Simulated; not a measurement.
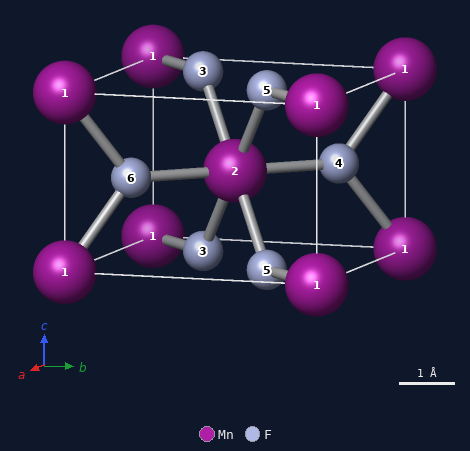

Fig. 1: The input geometry (ball-and-stick view of the cell of the calculation, seen slightly off an axis; atoms are numbered from 1 in the order of the input).

Single-point calculation, with input and output: MnF2

MnF2 (P4₂/mnm, 6 atoms in the cell), computed with DFT PBEsol, scalar-relativistic, plane waves, PAW, spin-polarised.

The structure derives from an entry of the Crystallography Open Database. It belongs to a series of runs on one base structure; here: the database's cell and atoms. Figures and captions count atoms from 1; the log counts them from 0 in places.

**The input**
```yaml
crystal:
  lattice:
    - [4.8738, 0.0, 0.0]
    - [0.0, 4.8738, 0.0]
    - [0.0, 0.0, 3.3107]
  atoms:
    - { symbol: Mn, position: [0.0, 0.0, 0.0], spin: 4.59 }
    - { symbol: Mn, position: [0.5, 0.5, 0.5], spin: 4.59 }
    - { symbol: F, position: [0.3053, 0.3053, 0.0], spin: 0.11 }
    - { symbol: F, position: [0.1947, 0.8053, 0.5], spin: 0.11 }
    - { symbol: F, position: [0.6947, 0.6947, 0.0], spin: 0.11 }
    - { symbol: F, position: [0.8053, 0.1947, 0.5], spin: 0.11 }
basis:
  ecutwfc: 420
kpoints:
  mp_grid: { grid: [6, 6, 8] }
hamiltonian:
  xc: pbesol
scf:
  occupations: { method: gaussian, width: 0.02 }
output:
  forces: true
  stress: true
  eigenvalues: true
  populations: true
  write_density: true
  write_potential: true
  elf: true
  volumetric_format: npy
magnetization:
  spin_polarized: true
```

Command:
```bash
dft run input.yaml --threads 2 --pin off --max-ram 5120MiB --backend cpu --events-out ev --progress --plain --runs-dir out
```

**What the program printed**
```
Engine: dft, aarch64-unknown-linux-gnu
Pseudopotentials: kind: paw
Pseudopotential: Mn, paw, valence charge 15, recommended cutoff 420 eV (normal), Mn.paw
Pseudopotential: F, paw, valence charge 7, recommended cutoff 420 eV (normal), F.paw
Functional definition: PBEsol
  exchange = pbesol_x
  correlation = pbesol_c
Crystal: 6 atoms, lattice volume = 78.642 Å³
Basis set: ecut = 420 eV, 1519 PW (Γ), exchange–correlation on 72×72×48 points (8 copies of the dense FFT grid, shifted against one another)
Bands: 41, of which v1, the nominal top of the filled ones, is band 29 counted from 1 (28 counted from 0)
Symmetry: 16 space group operations
Space group: P42/mnm (ITA 136), of the structure as read, at distance tolerance 4.3e-5 Å
Magnetic group: BNS 136.495 (UNI 1155), of the structure as read, at distance tolerance 4.3e-5 Å
k-points: 50 of 288
Non-local potential: Mn, projectors of the file, l = 0: 3, l = 1: 2, l = 2: 3, l = 3: 1
Non-local potential: F, projectors of the file, l = 0: 2, l = 1: 2, l = 2: 1
PAW form: soft (Blöchl's): semilocal exchange-correlation on the pseudo side does not see the compensation charge
PAW frozen core: Mn, regenerated for the run's functional, and the local potential with it (the file was generated under x = pbe(κ = 0.804, μ = 0.2195149727645171), c = pbe(β = 0.06672455060314922))
PAW frozen core: F, regenerated for the run's functional, and the local potential with it (the file was generated under x = pbe(κ = 0.804, μ = 0.2195149727645171), c = pbe(β = 0.06672455060314922))
PAW one-centre angular grid: Mn, 590 points (default); XC on 64 Gauss nodes
PAW one-centre angular grid: F, 110 points (default); XC on 64 Gauss nodes
Initial density: superposition of atomic densities (chi_scale 0.1, normalization cell, long waves kept (reshape's long-wave potential 0.01 eV rms))
Starting moments: Σ|m| = 9.62 μB on 6 of 6 sites
Initial wavefunctions: pseudopotential atomic-orbital guess
Functional: x = pbesol(κ = 0.804, μ = 0.12345679012345678), c = pbesol(β = 0.046)
SCF iter   1: F=—  HF=-10954.742913 eV  |F-HF|=—  |Δ(HF+E_count)|=         —  Δρ=1.74e-1 (↑1.61e-1 ↓1.74e-1)  dr2=7.58e1  dr2_m=9.22e-1  M=9.905 μB ∫|m|=9.905 μB  β_m=0.30  ethr=3.10e-3  ⟨swp⟩=6.1  Hψ=15364  notcnv=0
Mixer restart at iter 1: flushing history
preconditioner: auto → Kerker (q_TF=auto, 2.593 Å⁻¹)  [metal: Δε(μ)=0.018 eV  Ē_g=12.585 eV  σ=0.020 eV  W_gap=0.47  n_scr=22 (ndim 8)  ℏωp=27.1 eV  f_vac=0.063  D(μ)=2.90/eV (n_scr^D=22)]
spin=Collinear: Kerker preconditioning applied to the charge; magnetization (m = ρ↑ − ρ↓) channel mixes plain (no charge-response kernel on spin).
SCF iter   2: F=—  HF=-10942.414097 eV  |F-HF|=—  |Δ(HF+E_count)|=    1.23e1  Δρ=7.86e-2 (↑7.86e-2 ↓5.23e-2)  dr2=1.47e1  dr2_m=3.98e-1  M=10.000 μB ∫|m|=10.000 μB  β_m=0.39  ethr=3.10e-3  ⟨swp⟩=3.4  Hψ=9520  notcnv=0  defer=458
preconditioner: auto → Resta (q_TF=auto, 2.593 Å⁻¹)  ε∞=5.2  [insulator: Δε(μ)=0.586 eV  Ē_g=13.218 eV  σ=0.020 eV  W_gap=1.00  n_scr=22 (ndim 8)  ℏωp=27.1 eV  f_vac=0.057  D(μ)=0.00/eV (n_scr^D=0)  ε∞_Penn≈5.2]
spin=Collinear: Resta preconditioning applied to the charge; magnetization (m = ρ↑ − ρ↓) channel mixes plain (no charge-response kernel on spin).
SCF iter   3: F=—  HF=-10939.663264 eV  |F-HF|=—  |Δ(HF+E_count)|=    2.75e0  Δρ=2.70e-2 (↑2.70e-2 ↓1.93e-2)  dr2=1.56e0  dr2_m=8.62e-2  M=10.000 μB ∫|m|=10.001 μB  β_m=0.63  ethr=3.10e-3  ⟨swp⟩=3.0  Hψ=9183  notcnv=0  defer=433
SCF iter   4: F=—  HF=-10941.190548 eV  |F-HF|=—  |Δ(HF+E_count)|=    1.53e0  Δρ=1.53e-2 (↑1.06e-2 ↓1.53e-2)  dr2=2.53e-1  dr2_m=2.39e-2  M=10.000 μB ∫|m|=10.001 μB  β_m=0.67  ethr=2.68e-3  ⟨swp⟩=2.7  Hψ=7676  notcnv=0  defer=420
SCF iter   5: F=—  HF=-10941.356948 eV  |F-HF|=—  |Δ(HF+E_count)|=   1.66e-1  Δρ=9.25e-3 (↑2.54e-3 ↓9.25e-3)  dr2=6.97e-2  dr2_m=1.68e-2  M=10.000 μB ∫|m|=10.001 μB  β_m=0.83  ethr=4.36e-4  ⟨swp⟩=2.4  Hψ=6070  notcnv=0  defer=420
SCF iter   6: F=—  HF=-10941.409386 eV  |F-HF|=—  |Δ(HF+E_count)|=   5.24e-2  Δρ=2.19e-3 (↑1.97e-3 ↓2.19e-3)  dr2=7.10e-3  dr2_m=5.63e-4  M=10.000 μB ∫|m|=10.001 μB  β_m=0.85  ethr=1.20e-4  ⟨swp⟩=2.3  Hψ=6896  notcnv=0  defer=420
SCF iter   7: F=—  HF=-10941.409895 eV  |F-HF|=—  |Δ(HF+E_count)|=   5.08e-4  Δρ=6.73e-4 (↑6.73e-4 ↓5.19e-4)  dr2=4.58e-4  dr2_m=1.37e-4  M=10.000 μB ∫|m|=10.000 μB  β_m=0.92  ethr=1.22e-5  ⟨swp⟩=2.7  Hψ=7962  notcnv=0  defer=420
SCF iter   8: F=—  HF=-10941.410636 eV  |F-HF|=—  |Δ(HF+E_count)|=   7.41e-4  Δρ=2.35e-4 (↑8.71e-5 ↓2.35e-4)  dr2=4.29e-5  dr2_m=1.29e-5  M=10.000 μB ∫|m|=10.000 μB  β_m=0.96  ethr=7.90e-7  ⟨swp⟩=2.0  Hψ=6628  notcnv=0  defer=420
SCF iter   9: F=—  HF=-10941.410647 eV  |F-HF|=—  |Δ(HF+E_count)|=   1.18e-5  Δρ=8.33e-5 (↑1.95e-5 ↓8.33e-5)  dr2=5.93e-6  dr2_m=1.51e-6  M=10.000 μB ∫|m|=10.000 μB  β_m=0.98  ethr=7.40e-8  ⟨swp⟩=2.0  Hψ=5885  notcnv=0  defer=420
SCF iter  10: F=—  HF=-10941.410649 eV  |F-HF|=—  |Δ(HF+E_count)|=   1.38e-6  Δρ=1.22e-5 (↑1.22e-5 ↓6.65e-6)  dr2=1.33e-7  dr2_m=2.30e-8  M=10.000 μB ∫|m|=10.000 μB  β_m=0.99  ethr=1.02e-8  ⟨swp⟩=2.3  Hψ=6614  notcnv=0  defer=420
SCF iter  11: F=-10941.410649 eV  HF=-10941.410649 eV  |F-HF|=4.32e-9  |Δ(HF+E_count)|=   5.47e-8  Δρ=2.00e-6 (↑2.00e-6 ↓1.84e-6)  dr2=9.00e-9  dr2_m=5.15e-11  M=10.000 μB ∫|m|=10.000 μB  ethr=1.72e-10  ⟨swp⟩=11.0  Hψ=28074  notcnv=0
SCF 1 converged in 11 iterations: F = -10941.410649 eV  dr2 = 9.00e-9
  greatest PAW one-centre occupation: 1.005 electrons in one spin orbital (limit 2), on the Mn atom at site 1 (counted from 0), in its partial waves of l = 1
```

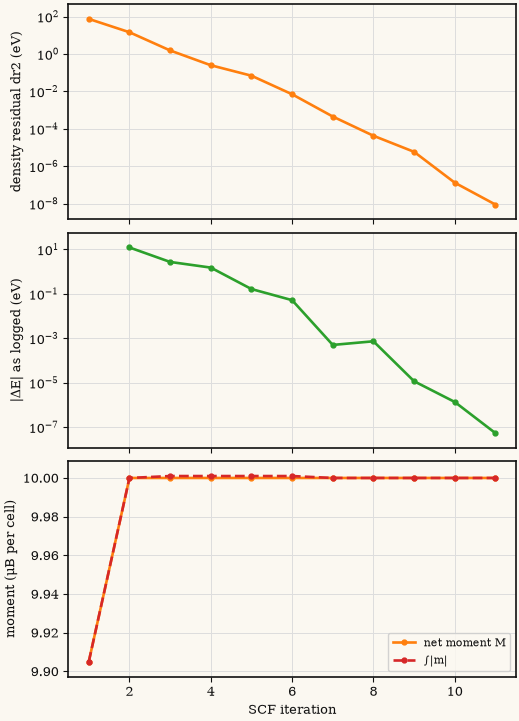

Fig. 2: Convergence of the self-consistent field: density residual dr2, size of the energy change and magnetic moment against the SCF iteration. The residual falls at every step. The net moment stays at 10.0 μB per cell.

```
WARN: an SCF from ferrimagnetic starting moments (-4.65, 4.65, 0.11, 0.11, 0.11, 0.11 Bohr magnetons, atom by atom) was not made, by what the run has read of turns of its moments that order reads lower: the deck asks for what bars it, or types moments that do (magnetization.spin_polarized, in the input reference, names some of the keys), or the run goes by scf.lower_state_search: light, the default, which as a rule tries one only behind a close that has lost an order of both signs, or on which an open d or half-filled 4f shell of a PAW file has lost a moment that was set nearer to Hund's than to what is left; or, under a Hubbard U, one that names an f shell that the input leaves bare beside given moments, or a larger moment for a shell of low spin that is given one. standard, with a start from the atoms, tries one behind each close (in a relaxation, ahead of its steps or at their end). To set out from that order, type those moments (crystal.atoms[].spin; where shells were raised to Hund's moment, beside crystal.symmetry.detect: false) under scf.lower_state_search: light. The bands of the close that named these starting moments, or of the one ahead of a search that led to it (under cold or Methfessel-Paxton smearing those of the Gaussian ahead of it) read a cost of -122.29 meV for the turn to them, carried on from a small turn (-122.29 by the pairs of d shells alone)
SCF converged after 11 iterations
Magnetization: 10.0000 μB (34.0000 up, 24.0000 down)
Absolute magnetization: 10.0004 μB (∫|ρ↑−ρ↓|, with the PAW one-centre terms)
Spin contamination: 0.0068 ħ² per cell (⟨S²⟩ above its minimum at these occupations)
Per-site moments (μB) at R_I (Å): [(4.174703690156379, 0.8680274487256991), (4.174703690156378, 0.8680274487256991), (0.10173699203328816, 0.8680274487256994), (0.10173699203328815, 0.8680274487256991), (0.10173699203328825, 0.8680274487256991), (0.10173699203328827, 0.8680274487256991)]
Free energy (F): -10941.410649 eV
Harris-Foulkes:  -10941.410649 eV  (|F-HF|=4.32e-9)
Internal energy: -10941.410649 eV  (E = F + TS)
E sigma→0 (E₀):  -10941.410649 eV
Fermi energy:    7.741685 eV
--- Per-component energies (eV) ---
  E_band       = -819.252093
  E_kinetic    = 1419.308547
  E_local      = -7225.889159  (includes V_loc(G=0)·N_el)
  E_nonlocal   = 812.033580
  E_hartree    = 2872.746808
  E_xc         = -530.826447
  E_vxc        = -683.257913  (∫ρ·V_xc dr)
  E_paw        = -3334.293518  (= ΣΔE_a)
  E_vpaw       = -886.950923  (= ΣTr[D̂ρ^β])
  E_aug_tail   = 0.008036  (compensation charges beyond the density's cutoff)
  E_ewald      = -4955.007567
  E_core_change = 0.509071  (= ΣΔE_core)
  E_smearing   = -0.000000  (= −TS)
  E_closure    = 0.000000  (closes the sum)
  Σ components = -10941.410649   (vs F -10941.410649, Δ=0.00e0)
--- Forces (eV/Å), atoms counted from 1 ---
  atom   1  Mn     0.00000000    -0.00000000     0.00000000
  atom   2  Mn     0.00000000     0.00000000     0.00000000
  atom   3  F      0.00366616     0.00366616     0.00000000
  atom   4  F     -0.00366616     0.00366616     0.00000000
  atom   5  F     -0.00366616    -0.00366616     0.00000000
  atom   6  F      0.00366616    -0.00366616     0.00000000
  max |Σ_I F_I| component: 8.67e-19 eV/Å
--- Stress (GPa, compression-positive) ---
       -0.548851       0.000000       0.000000
        0.000000      -0.548851       0.000000
        0.000000       0.000000      -0.931697
  P = ⅓ Tr σ = -0.6765 GPa (-6.765 kbar)
--- Band table (eV; the first three rows and the last of 100) ---
  k-point 0 ↑: bands = ["-73.8014", "-73.8009", "-42.7345", "-42.7345", "-42.6828", "-42.6828", "-42.6774", "-42.6755", "-17.3872", "-16.8616", "-16.7977", "-16.7977", "-1.1775", "-0.2880", "0.3698", "0.5610", "0.5610", "0.9916", "1.0158", "1.0158", "1.9434", "2.3806", "2.3806", "2.6868", "4.7716", "4.8456", "4.9104", "4.9858", "4.9858", "5.4991", "5.7161", "6.7255", "6.7255", "7.2855", "8.1978", "13.5063", "13.5063", "14.9004", "16.6018", "18.3654", "18.4356"]
  k-point 1 ↑: bands = ["-73.8012", "-73.8008", "-42.7340", "-42.7340", "-42.6826", "-42.6826", "-42.6805", "-42.6787", "-17.3486", "-16.8612", "-16.8001", "-16.8001", "-1.0718", "-0.2447", "0.4659", "0.4775", "0.4775", "0.8108", "1.1509", "1.1509", "1.6334", "2.2666", "2.2666", "2.6315", "4.8556", "4.8771", "4.8985", "5.0414", "5.0414", "5.6057", "5.6682", "6.5953", "6.5953", "7.1837", "8.6384", "13.8905", "13.8905", "14.9686", "16.6785", "17.9314", "18.4447"]
  k-point 2 ↑: bands = ["-73.8008", "-73.8004", "-42.7326", "-42.7326", "-42.6880", "-42.6867", "-42.6822", "-42.6822", "-17.2456", "-16.8692", "-16.8061", "-16.8061", "-0.7901", "-0.1490", "0.4226", "0.4226", "0.4309", "0.7409", "0.9964", "1.3129", "1.3129", "2.0033", "2.0033", "2.4438", "4.8991", "4.9359", "5.0026", "5.1796", "5.1796", "5.5335", "5.8416", "6.3341", "6.3341", "6.9009", "9.7645", "14.8461", "14.8461", "14.9900", "16.9053", "16.9202", "18.2265"]
  k-point 49 ↓: bands = ["-68.7921", "-68.7921", "-37.8220", "-37.8220", "-37.7801", "-37.7801", "-37.7599", "-37.7599", "-16.7522", "-16.7522", "-16.6403", "-16.6403", "-0.1697", "-0.1697", "0.4431", "0.4431", "1.2552", "1.2552", "1.5374", "1.5374", "2.3739", "2.3739", "2.4555", "2.4555", "9.3680", "9.3680", "9.4512", "9.4512", "9.6105", "9.6105", "10.2009", "10.2009", "10.5666", "10.5666", "15.5440", "15.5440", "15.6226", "15.6226", "16.4871", "16.4871", "16.8232"]
--- Löwdin populations: 6 sites ---
  site symbol       q [e]    m [muB]
     0     Mn     13.6203     4.7341
     1     Mn     13.6203     4.7341
     2      F      7.6397     0.1218
     3      F      7.6397     0.1218
     4      F      7.6397     0.1218
     5      F      7.6397     0.1218
  spilling = 0.003458 (of n_electrons = 58.000000)
```

**File populations.tsv**
```
# site	symbol	l	j	q_up	q_dn
# orbitals = lowdin
# n_electrons = 58.000000
# spilling = 0.003458
0	Mn	0_3S	-	0.999896	0.999874
0	Mn	0_4S	-	0.193621	0.157616
0	Mn	1_3P	-	2.999442	2.998893
0	Mn	2_3D	-	4.984263	0.286696
1	Mn	0_3S	-	0.999896	0.999874
1	Mn	0_4S	-	0.193621	0.157616
1	Mn	1_3P	-	2.999442	2.998893
1	Mn	2_3D	-	4.984263	0.286696
2	F	0_2S	-	0.970479	0.954673
2	F	1_2P	-	2.910271	2.804285
3	F	0_2S	-	0.970479	0.954673
3	F	1_2P	-	2.910271	2.804285
4	F	0_2S	-	0.970479	0.954673
4	F	1_2P	-	2.910271	2.804285
5	F	0_2S	-	0.970479	0.954673
5	F	1_2P	-	2.910271	2.804285
```

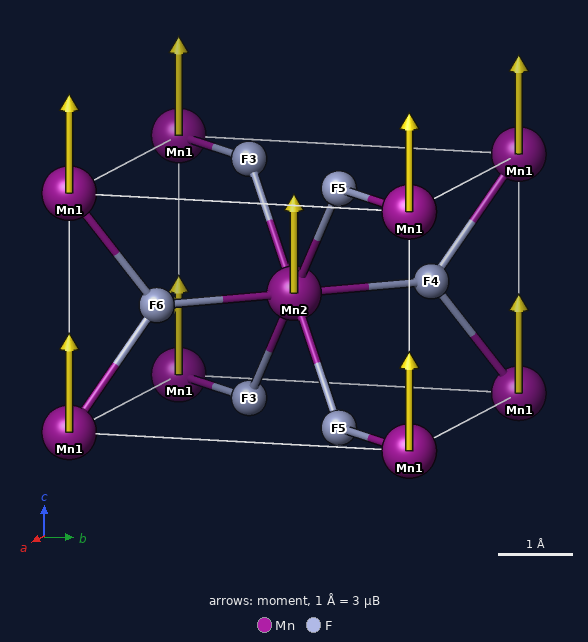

Fig. 3: Magnetic moments of the sites as yellow arrows (ball-and-stick view of the cell of the calculation, seen slightly off an axis; atoms are numbered from 1 in the order of the input); small moments hardly show. The run is collinear, so the axis drawn is arbitrary. Site moments: Mn1, Mn2 (4.17 μB); all 4 F atoms (0.10 μB). They are counted near the atoms and needn't add up to the moment of the cell.

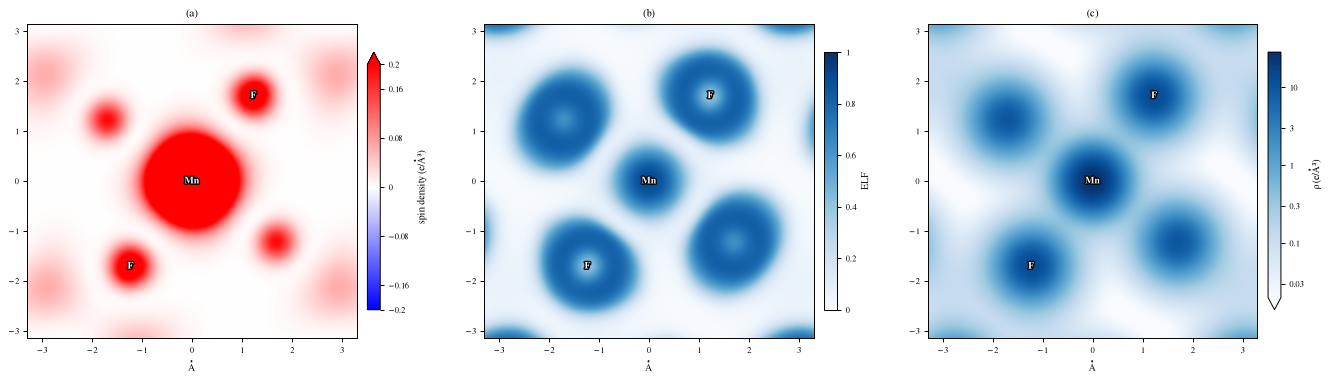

Fig. 4: (a) spin density; (b) ELF; (c) valence electron density on the (111) plane of the conventional cell. The section cuts through Mn and F sites. Mn–F (2.10 Å): ρ is about 0.41 e/Å³ halfway; the ELF peaks at about 0.80 in the valence shell of F, 0.6 Å from its nucleus, and drops to about 0.10 between the two atoms. Away from the nuclei the density in this plane falls to 0.02 e/Å³ at its lowest. The strong features right at Mn lie inside the PAW spheres (semicore, d or f shells) and say nothing about bonding. The cell of the calculation (6 atoms) carries 10.0 μB net. The fields are those of the smooth PAW valence density.

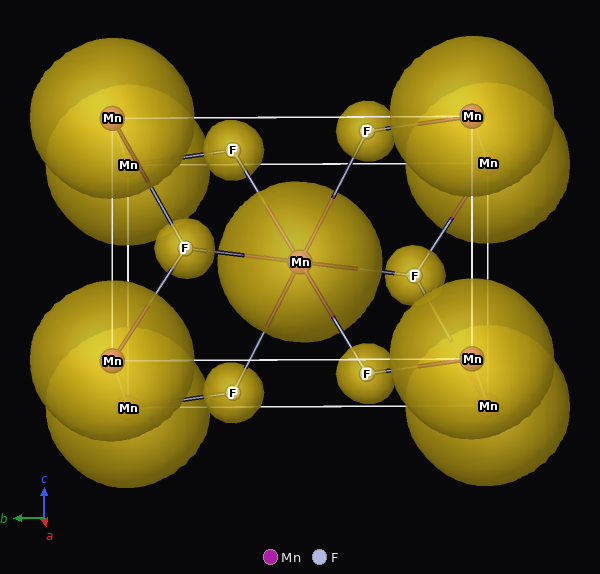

Fig. 5: Isosurface of the magnetisation density (up minus down) at +0.1 e/Å³ (yellow), seen at an oblique angle. Sticks mark near contacts. The outline is the cell set on symmetry axes. The cell of the calculation (6 atoms) carries 10.0 μB net.

**Results in brief**

- outcome: converged
- space group (tolerance 0.01 Å): P4₂/mnm (136)
- electrons treated: 58
- free energy: −10941.4106 eV
- Fermi energy: 7.742 eV
- gap on the k-point mesh: 0.91 eV
- net moment of the cell: 10.00 μB
- integrated absolute moment: 10.00 μB
- pressure: −0.68 GPa
- largest force (length of the vector): 0.005 eV/Å
- hardware: 2 threads of Arm Neoverse V1, 24 GiB of memory available, shared host
- wall time: 17 s (CPU time 34 s)
- peak memory: 0.52 GiB

The electronic state found may not be the lowest one. The program warns: another magnetic order may lie lower. Semilocal DFT without U tends to delocalise the d electrons of such compounds and to underestimate the gap.
